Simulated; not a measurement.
# Mg_Hf in HfO2 (P2_1/c), charge −2

Aim: the structure, spin and electronic states of Mg_Hf in HfO2 (P2_1/c) with charge −2. The model is a cell of 96 host atoms with 1 Hf taken out and 1 Mg put in.

Method: plane-wave PAW DFT, r2SCAN; relaxation and single points of a defect supercell at fixed charge in a uniform background.

**1. Set-up**

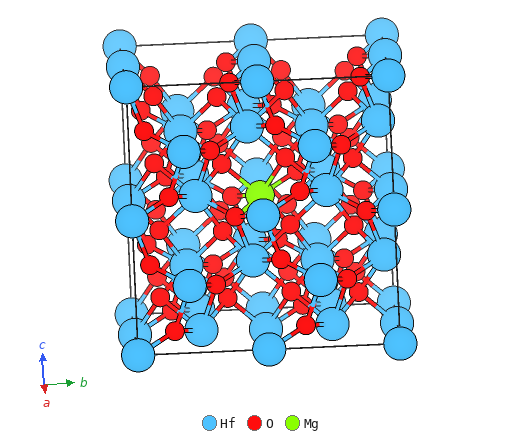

The starting structure, seen slightly off an axis (hafnium blue, oxygen red, magnesium green). Bonds to atoms that aren't drawn are left out. Some periodic images of atoms are drawn too.

The cell holds 96 atoms: 31 Hf, 64 O and 1 Mg. Its edges and angles: a = 10.229 Å, b = 10.363 Å, c = 10.593 Å, α = 90.0°, β = 99.5°, γ = 90.0°. It derives from HfO2 (space group P2_1/c). Nearest the centre at fractional (0.638, 0.521, 0.604): Mg88 at 0.00 Å, O93 at 2.04 Å, O22 at 2.05 Å, O68 at 2.14 Å, O84 at 2.14 Å, O91 at 2.16 Å, O53 at 2.24 Å, O90 at 2.25 Å. The cell carries charge −2.

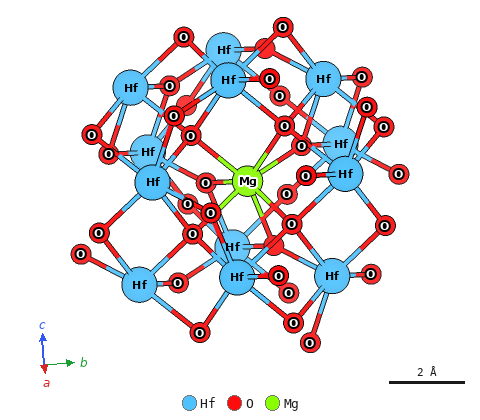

The atoms within 5 Å of the centre.

Known beforehand: the electronic dielectric constant, principal values (4.68, 5.06, 5.10), and the static one, principal values (15.30, 19.46, 21.76), computed on the host (DFPT, PBEsol, on the r2SCAN cell), and a cell off the functional's own equilibrium shifts the ionic part.

The cell's shortest repeat is 10.2 Å.

**2. Relaxing the atoms, r2SCAN**

Each atom starts 0.05 Å or so off its site in a random direction. Forces are taken at one point at (¼, ¼, ¼). The cell holds 2 electrons more than the neutral one, with a uniform background that keeps it neutral on the whole.

Contents of qm2.relax/input.yaml:

```yaml
crystal:
  lattice:
    - [5.11472524, 0.0, 0.00439096]
    - [0.0, 5.18131434, 0.0]
    - [-0.8752188, 0.0, 5.22383757]
  atoms:
    - { symbol: Hf, position: [0.27617734, 0.45817284, 0.70826142] }
    - { symbol: Hf, position: [0.72382266, 0.95817284, 0.79173858] }
    - { symbol: Hf, position: [0.72382266, 0.54182716, 0.29173858] }
    - { symbol: Hf, position: [0.27617734, 0.04182716, 0.20826142] }
    - { symbol: O, position: [0.44799697, 0.74237157, 0.97842192] }
    - { symbol: O, position: [0.55200303, 0.24237157, 0.52157808] }
    - { symbol: O, position: [0.55200303, 0.25762843, 0.02157808] }
    - { symbol: O, position: [0.44799697, 0.75762843, 0.47842192] }
    - { symbol: O, position: [0.06994267, 0.33347536, 0.34426322] }
    - { symbol: O, position: [0.93005733, 0.83347536, 0.15573678] }
    - { symbol: O, position: [0.93005733, 0.66652464, 0.65573678] }
    - { symbol: O, position: [0.06994267, 0.16652464, 0.84426322] }
  supercell: [2, 2, 2]
  defects: [{ substitution: { at: 87, symbol: Mg } }]
total_charge: -2
basis:
  ecutwfc: 500
  xc_grid: 2
hamiltonian:
  xc: r2scan
  pseudopotentials: { kind: paw, paw: { folder: soft_1 } }
kpoints:
  mp_grid: { grid: [1, 1, 1], shift: [0.25, 0.25, 0.25] }
scf:
  occupations: { method: fixed }
  max_iter: 100
output:
  forces: true
  charged_corrections:
    epsilon: [[5.04, 0.0, 0.14], [0.0, 5.06, 0.0], [0.14, 0.0, 4.74]]
    static_epsilon: [[21.35, 0.0, 1.58], [0.0, 19.46, 0.0], [1.58, 0.0, 15.71]]
relax:
  f_tol: 0.02
  max_steps: 80
  random_displacement: { amplitude: 0.05, seed: 5963 }
checkpoint:
  write: "../qm2.relax.run"
  compress: false
  write_wavefunctions: true
  write_every: 100000
```

Started as:

```sh
$ dft run input.yaml --threads 32 --pin off --max-ram 56524MiB --backend cuda --events-out ev --progress --plain --runs-dir out --max-vram 78GiB
```

Numbers of over 12 decimals in the logs are rounded to 6 here.

What it wrote:

```text
[... repeated set-up lines and file paths are left out, and long positions are rounded to six places ...]
Engine: dft, aarch64-unknown-linux-gnu
Pseudopotentials: kind: paw
Pseudopotential: Hf, paw, valence charge 26, recommended cutoff 500 eV (meta_gga), soft_1/Hf.paw
Pseudopotential: O, paw, valence charge 6, recommended cutoff 500 eV (meta_gga), soft_1/O.paw
Pseudopotential: Mg, paw, valence charge 10, recommended cutoff 500 eV (meta_gga), soft_1/Mg.paw
Functional definition: r2SCAN
  parameter k0 = 0.174
  parameter k1 = 0.065
  parameter a1 = 4.9479
  exchange = r2scan_x(k0 = k0, k1 = k1, a1 = a1)
  correlation = r2scan_c
[...]
Crystal: 96 atoms, lattice volume = 1107.655 Å³
Basis set: ecut = 500 eV, 28081 PW (Γ), exchange–correlation on 150×160×160 points (8 copies of the dense FFT grid, shifted against one another)
Bands: 722, of which v1, the nominal top of the filled ones, is band 601 counted from 1 (600 counted from 0)
Symmetry: 1 space group operations
k-points: 1
Non-local potential: Hf, projectors of the file, l = 0: 3, l = 1: 2, l = 2: 2, l = 3: 3
Non-local potential: O, projectors of the file, l = 0: 2, l = 1: 2, l = 2: 1
Non-local potential: Mg, projectors of the file, l = 0: 3, l = 1: 2, l = 2: 1
PAW form: soft (Blöchl's): semilocal exchange-correlation on the pseudo side does not see the compensation charge
PAW frozen core: Hf, regenerated for the run's functional (the file was generated under x = pbe(κ = 0.804, μ = 0.219515), c = pbe(β = 0.066725))
PAW frozen core: O, regenerated for the run's functional (the file was generated under x = pbe(κ = 0.804, μ = 0.219515), c = pbe(β = 0.066725))
PAW frozen core: Mg, regenerated for the run's functional (the file was generated under x = pbe(κ = 0.804, μ = 0.219515), c = pbe(β = 0.066725))
PAW one-centre angular grid: Hf, 974 points (default); XC on 224 Gauss nodes
PAW one-centre angular grid: O, 302 points (default); XC on 160 Gauss nodes
PAW one-centre angular grid: Mg, 302 points (default); XC on 224 Gauss nodes
Initial density: superposition of atomic densities (chi_scale 0.1, normalization cell, long waves kept (reshape's long-wave potential 0.33 eV rms))
Initial wavefunctions: pseudopotential atomic-orbital guess
[...]
Functional: x = r2scan, c = r2scan; τ floored in thin density (d = 2e-4 eV/Å³)
SCF iter   1: F=—  HF=-526230.874148 eV  |F-HF|=—  |Δ(HF+E_count)|=         —  Δρ=8.37e-2  dr2=5.96e1  dr2_τ=5.15e0  ethr=3.10e-3  ⟨swp⟩=4.0  Hψ=1942  notcnv=0  defer=117
preconditioner: auto → Resta (q_TF=auto, 2.766 Å⁻¹)  ε∞=4.6  [insulator: Δε(μ)=3.058 eV  Ē_g=19.859 eV  n_scr=410 (ndim 8)  ℏωp=37.5 eV  f_vac=0.008  ε∞_Penn≈4.6]
SCF iter   2: F=—  HF=-526226.950156 eV  |F-HF|=—  |Δ(HF+E_count)|=    3.92e0  Δρ=4.29e-2  dr2=1.71e1  dr2_τ=1.19e0  ethr=3.10e-3  ⟨swp⟩=2.0  Hψ=1406  notcnv=0  defer=117
[...]
SCF iter  11: F=-526226.167825 eV  HF=-526226.167825 eV  |F-HF|=4.40e-8  |Δ(HF+E_count)|=   1.01e-6  Δρ=1.11e-5  dr2=9.96e-7  dr2_τ=1.07e-7  ethr=8.32e-10  ⟨swp⟩=4.0  Hψ=2528  notcnv=0
SCF 1 converged in 11 iterations: F = -526226.167825 eV  dr2 = 9.96e-7
  greatest PAW one-centre occupation: 1.000 electrons in one spin orbital (limit 2), on the Mg atom at site 87 (counted from 0), in its partial waves of l = 0
relax step   1: F+E_penalty+E_count = -526226.16782455 eV  Δ(F+E_penalty+E_count) = +0.000e0 eV  max|allowed force component| = 3.047e0 eV/Å  Δτ_max = 0.0000 Å  (11 SCF iters, dr2 threshold 1.00e-5 eV, accepted)
[... the SCF cycles and remarks between the steps are left out from here to the last step ...]
relax step   2: F+E_penalty+E_count = -526227.97631703 eV  Δ(F+E_penalty+E_count) = -1.808e0 eV  max|allowed force component| = 1.216e0 eV/Å  Δτ_max = 0.1175 Å  (7 SCF iters, dr2 threshold 1.00e-4 eV, accepted)
relax step   3: F+E_penalty+E_count = -526228.76858587 eV  Δ(F+E_penalty+E_count) = -7.923e-1 eV  max|allowed force component| = 6.916e-1 eV/Å  Δτ_max = 0.2000 Å  (7 SCF iters, dr2 threshold 9.24e-5 eV, accepted)
relax step   4: F+E_penalty+E_count = -526228.83786154 eV  Δ(F+E_penalty+E_count) = -6.928e-2 eV  max|allowed force component| = 1.087e-1 eV/Å  Δτ_max = 0.1208 Å  (5 SCF iters, dr2 threshold 7.62e-5 eV, accepted)
relax step   5: F+E_penalty+E_count = -526228.84193280 eV  Δ(F+E_penalty+E_count) = -4.071e-3 eV  max|allowed force component| = 2.864e-2 eV/Å  Δτ_max = 0.0201 Å  (6 SCF iters, dr2 threshold 7.38e-7 eV, accepted)
[...]
SCF 6 converged in 6 iterations: F = -526228.842389 eV  dr2 = 4.46e-8
relax step   6: F+E_penalty+E_count = -526228.84238928 eV  Δ(F+E_penalty+E_count) = -4.565e-4 eV  max|allowed force component| = 8.740e-3 eV/Å  Δτ_max = 0.0030 Å  (6 SCF iters, accepted)
[...]
SCF 7 converged in 2 iterations: F = -526228.842389 eV  dr2 = 1.47e-8
[...]
SCF converged after 2 iterations
[...]
- { symbol: Hf, position: [0.367885, 0.767067, 0.646986] }
    - { symbol: Hf, position: [0.138027, 0.520460, 0.603588] }
    - { symbol: O, position: [0.223871, 0.871352, 0.989450] }
    - { symbol: O, position: [0.276132, 0.620139, 0.761138] }
    - { symbol: O, position: [0.274992, 0.628613, 0.510559] }
    - { symbol: O, position: [0.224574, 0.877701, 0.739156] }
    - { symbol: O, position: [0.035418, 0.666600, 0.672190] }
    - { symbol: O, position: [0.463665, 0.918527, 0.578585] }
    - { symbol: O, position: [0.465117, 0.832855, 0.829517] }
    - { symbol: O, position: [0.036559, 0.582885, 0.922510] }
    - { symbol: Hf, position: [0.638792, 0.228882, 0.355806] }
    - { symbol: Hf, position: [0.857518, 0.480366, 0.399911] }
    - { symbol: Hf, position: [0.861230, 0.272466, 0.146799] }
    - { symbol: Hf, position: [0.638008, 0.021095, 0.103574] }
    - { symbol: O, position: [0.726165, 0.366237, 0.488581] }
    - { symbol: O, position: [0.775655, 0.121245, 0.261603] }
    - { symbol: O, position: [0.775994, 0.129736, 0.011110] }
    - { symbol: O, position: [0.722320, 0.379162, 0.239729] }
    - { symbol: O, position: [0.534828, 0.166747, 0.171159] }
    - { symbol: O, position: [0.964961, 0.416430, 0.077793] }
    - { symbol: O, position: [0.963386, 0.333560, 0.328145] }
    - { symbol: O, position: [0.534132, 0.083078, 0.422385] }
    - { symbol: Hf, position: [0.639461, 0.231984, 0.853127] }
    - { symbol: Hf, position: [0.859796, 0.480251, 0.893517] }
    - { symbol: Hf, position: [0.858014, 0.274367, 0.646440] }
    - { symbol: Hf, position: [0.638107, 0.020700, 0.605019] }
    - { symbol: O, position: [0.723117, 0.371772, 0.991260] }
    - { symbol: O, position: [0.776169, 0.120758, 0.761465] }
    - { symbol: O, position: [0.775592, 0.126368, 0.512129] }
    - { symbol: O, position: [0.726360, 0.378291, 0.743181] }
    - { symbol: O, position: [0.535139, 0.166695, 0.672492] }
    - { symbol: O, position: [0.965632, 0.416778, 0.578966] }
    - { symbol: O, position: [0.967304, 0.335159, 0.827613] }
    - { symbol: O, position: [0.535517, 0.082603, 0.921323] }
    - { symbol: Hf, position: [0.636879, 0.725182, 0.357920] }
    - { symbol: Hf, position: [0.860666, 0.977437, 0.397224] }
    - { symbol: Hf, position: [0.859794, 0.770755, 0.145950] }
    - { symbol: Hf, position: [0.637379, 0.521547, 0.105184] }
    - { symbol: O, position: [0.721417, 0.870726, 0.489875] }
    - { symbol: O, position: [0.774573, 0.621017, 0.260556] }
    - { symbol: O, position: [0.775009, 0.627399, 0.012968] }
    - { symbol: O, position: [0.723711, 0.879470, 0.239286] }
    - { symbol: O, position: [0.534935, 0.669066, 0.170553] }
    - { symbol: O, position: [0.964640, 0.916382, 0.078140] }
    - { symbol: O, position: [0.964389, 0.832970, 0.327458] }
    - { symbol: O, position: [0.531950, 0.582933, 0.415983] }
    - { symbol: Hf, position: [0.637866, 0.724592, 0.850070] }
    - { symbol: Hf, position: [0.861138, 0.977729, 0.895262] }
    - { symbol: Hf, position: [0.857363, 0.764695, 0.645367] }
    - { symbol: Mg, position: [0.630484, 0.514798, 0.598548] }
    - { symbol: O, position: [0.724254, 0.870456, 0.988947] }
    - { symbol: O, position: [0.785985, 0.627846, 0.769119] }
    - { symbol: O, position: [0.778662, 0.629320, 0.508438] }
    - { symbol: O, position: [0.723856, 0.879808, 0.739406] }
    - { symbol: O, position: [0.537261, 0.668265, 0.673153] }
    - { symbol: O, position: [0.963953, 0.914171, 0.577480] }
    - { symbol: O, position: [0.967211, 0.835682, 0.827766] }
    - { symbol: O, position: [0.534433, 0.581480, 0.922848] }
```

Run time: 11 s. Hardware: 1 × NVIDIA GB200 with 32 threads of Arm Neoverse V2, shared host; peak memory 2.6 GiB; 32 s of CPU time.

Relaxation path:

```
step  energy less that of the first step (eV)  largest force component (eV/Å)
   1                                   0.0000                          3.0467
   2                                  -1.8085                          1.2157
   3                                  -2.6008                          0.6916
   4                                  -2.6700                          0.1087
   5                                  -2.6741                          0.0286
   6                                  -2.6746                          0.0087
```

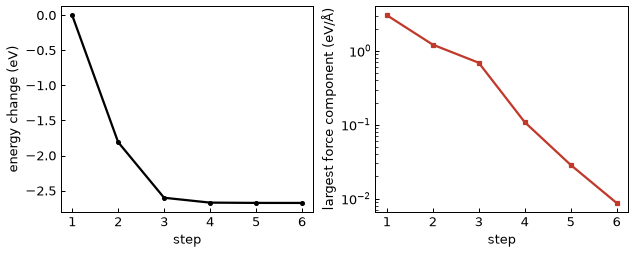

Energy and largest force along the relaxation.

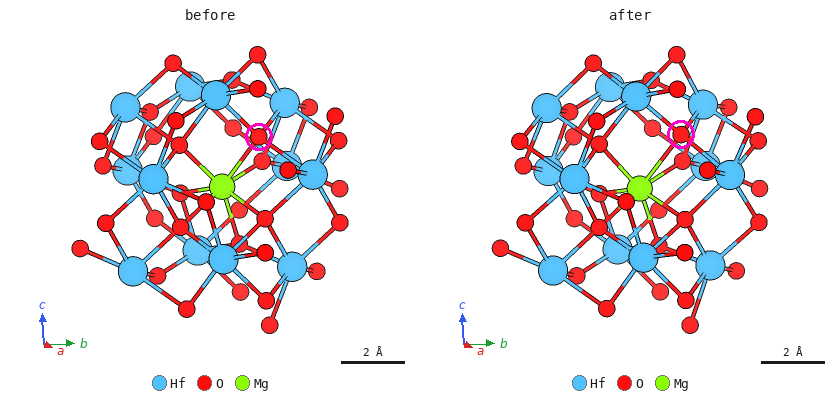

Before and after: the atoms that start within 5 Å of the centre. O90, which moves most, is ringed if it is among them.

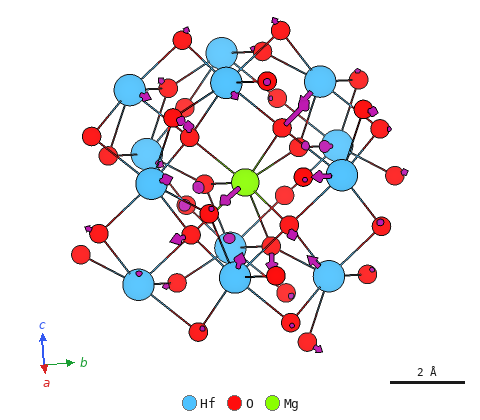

Displacements in the relaxation from the typed sites near the centre, exaggerated, the mean shift taken out; the longest in the cell stands for 0.15 Å.

The atoms that moved most (Å, from the sites as typed, ahead of the random displacement, the mean shift of all atoms taken out):

```
atom      dx      dy      dz  length
 O90   0.093   0.072   0.085   0.145
Mg88  -0.062  -0.060  -0.061   0.106
Hf39   0.065  -0.037   0.009   0.075
Hf87  -0.040  -0.061  -0.008   0.073
 O84  -0.014   0.000  -0.067   0.068
Hf85   0.011  -0.043  -0.045   0.063
Hf50  -0.046   0.016   0.040   0.063
 O22  -0.055  -0.021  -0.020   0.062
```

The largest force component ends at 0.0087 eV/Å, within the tolerance of 0.02 eV/Å. The energy fell by 2.67 eV, counted from the randomly displaced start.

Neighbours of Mg88 at the end:

```
atom  distance (Å)
 O22         2.021
 O93         2.076
 O84         2.148
 O68         2.195
 O53         2.249
 O91         2.257
 O90         2.495
 Hf2         3.170
```

**3. Levels and charges at this geometry**

Defect states can disperse in a cell of this size, so the energy is taken again at a 2×2×2 shifted mesh, on the relaxed structure. This run also reports how far each state near the gap is spread.

The sampling is now a 2×2×2 shifted mesh.

Contents of qm2.point/input.yaml:

```yaml
crystal:
  checkpoint: "../qm2.relax.run"
  host: checkpoint
total_charge: -2
basis:
  ecutwfc: 500
  xc_grid: 2
hamiltonian:
  xc: r2scan
  pseudopotentials: { kind: paw, paw: { folder: soft_1 } }
kpoints:
  mp_grid: { grid: [2, 2, 2], shift: [0.5, 0.5, 0.5] }
scf:
  occupations: { method: fermi_dirac, width: 0.01 }
  max_iter: 100
output:
  forces: true
  eigenvalues: true
  charged_corrections:
    epsilon: [[5.04, 0.0, 0.14], [0.0, 5.06, 0.0], [0.14, 0.0, 4.74]]
    static_epsilon: [[21.35, 0.0, 1.58], [0.0, 19.46, 0.0], [1.58, 0.0, 15.71]]
    defect_position: [0.638089, 0.520914, 0.604131]
  eigenstates: { localisation: true }
  populations: true
checkpoint:
  read: "../qm2.relax.run"
  write: "../qm2.point.run"
  compress: false
  write_wavefunctions: false
  write_every: 100000
```

What it wrote:

```text
crystal.checkpoint: the structure is that of <dir>, a `relax` run, at its step 6: its result, under r2scan at a charge of -2 e; 96 atoms read, 0 with a starting moment; crystal.structure_sha256 for th [...]
[...]
Crystal: 96 atoms, lattice volume = 1107.655 Å³
Basis set: ecut = 500 eV, 28081 PW (Γ), exchange–correlation on 150×160×160 points (8 copies of the dense FFT grid, shifted against one another)
Bands: 722, of which v1, the nominal top of the filled ones, is band 601 counted from 1 (600 counted from 0)
[...]
SCF iter   2: F=—  HF=-526228.834375 eV  |F-HF|=—  |Δ(HF+E_count)|=   1.10e-6  Δρ=1.84e-5  dr2=1.96e-6  dr2_τ=1.59e-7  ethr=7.53e-10  ⟨swp⟩=2.0  Hψ=4600  notcnv=0
[...]
SCF iter   4: F=-526228.834375 eV  HF=-526228.834375 eV  |F-HF|=9.55e-9  |Δ(HF+E_count)|=   1.35e-8  Δρ=1.69e-6  dr2=2.16e-8  dr2_τ=1.87e-9  ethr=8.32e-12  ⟨swp⟩=4.0  Hψ=10105  notcnv=0
SCF 1 converged in 4 iterations: F = -526228.834375 eV  dr2 = 2.16e-8
[...]
SCF converged after 4 iterations
[...]
--- Löwdin populations: 96 sites ---
[...]
spilling = 0.002810 (of n_electrons = 1202.000000)
[...]
```

Elapsed: 5.6 s, on 1 × NVIDIA GB200 with 32 threads; peak memory 3.9 GiB.

Under r2SCAN at a 2×2×2 shifted mesh the largest force component on this structure is 0.01 eV/Å.

From eigenstates.tsv, first k-point; energies on the run's zero. The participation number counts the atoms that a state is spread over, of 96; bands count from 0.

```
spin  band  energy (eV)  occupation  participation  largest share on  share
both   595       11.958        2.00           18.6               O84   0.14
both   596       12.017        2.00           20.4               O90   0.14
both   597       12.045        2.00           30.9               O22   0.09
both   598       12.070        2.00           25.9               O93   0.11
both   599       12.207        2.00           22.0               O94   0.07
both   600       12.314        2.00           15.5               O93   0.17
both   601       17.095        0.00           52.2               Hf4   0.04
both   602       17.188        0.00           58.4              Hf74   0.04
both   603       17.296        0.00           62.0               Hf4   0.04
both   604       17.427        0.00           46.1               Hf3   0.05
both   605       17.458        0.00           54.3              Hf40   0.04
```

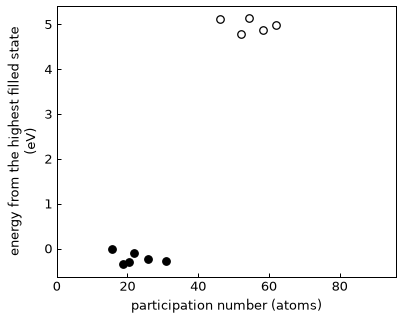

States next to the filling edge at the first k-point: energy against spread. Filled marks are occupied, open marks empty.

Under r2SCAN at the first k-point of a 2×2×2 shifted mesh, the highest filled state is spread over 16 of 96 atoms, and the lowest empty one, 4.78 eV above it, is spread over 52 of 96 atoms.

From the caveats of place-levels on the r2SCAN run of this state at a 2×2×2 shifted mesh, each cut to its opening words:

- charge −2: it parts from the run at its places by a charge that spreads by about 3.8 Å along one vector (1.8 Å or more is wide), by its potential at epsilon [[5.04, 0, [...]
- charge −2: its displacements don't fall off away from the defect: farther atoms stand 0.013 Å off the host's places

**4. Results**

| Item | Value |
| --- | --- |
| charge | −2 |
| total moment | none, the run has no spin polarisation |
| energy gained in the first finished relaxation of this state as set up | 2.67 eV, from the randomly displaced start |
| largest displacement from the ideal sites | 0.15 Å |
| neighbours of Mg88 | O 2.02, O 2.08, O 2.15, O 2.19, O 2.25, O 2.26 Å |
| move of Mg88 off its site | 0.11 Å |
| highest filled state at the first k-point | spread over 16 of 96 atoms |
| lowest empty state at the first k-point | 4.78 eV above it, spread over 52 of 96 atoms |

What this shows: At charge −2 the cell relaxes by 2.67 eV from its start (a figure that depends in part on that start) in its first finished relaxation; after the last one (r2SCAN) atoms stand up to 0.15 Å from the ideal sites; at the first k-point the highest filled state is spread over 16 of 96 atoms and the lowest empty one lies 4.78 eV above it. place-levels (r2SCAN) holds charge −2 at 0 μB, and puts (−1/−2) at 0.32 eV above the valence top, with a gap of 4.60 eV. The energy fell by 2.675 eV from the randomly displaced start; against the sites as typed, O90 ends farthest off, by 0.15 Å, once the mean shift is taken out. Against a neutral run at the same places, place-levels reads the difference in charge as wide (3.82 Å where it is widest against the cell, wide from 1.79 Å); the carrier so read can be that of either run. What this leaves open: r2SCAN makes the gap too small and tends to spread out bound carriers; spin–orbit coupling, which can matter with heavy atoms, is left out.

[Logs are printed without paths, hosts, clocks, repeated set-up lines and the standing remarks that a program may print on its own settings, such as how far it seeks lower states.]

[Hosts, paths, dates, database ids (printed as entryN), source tags and the programs' standing remarks are cut or masked in the printed files.]

[A defect's name tells the site on which it was built; relaxed atoms can leave that site.]

[For some hosts the program warned that the k-mesh of the response run may be too coarse for force constants and the static dielectric constant; such warnings are not shown here.]
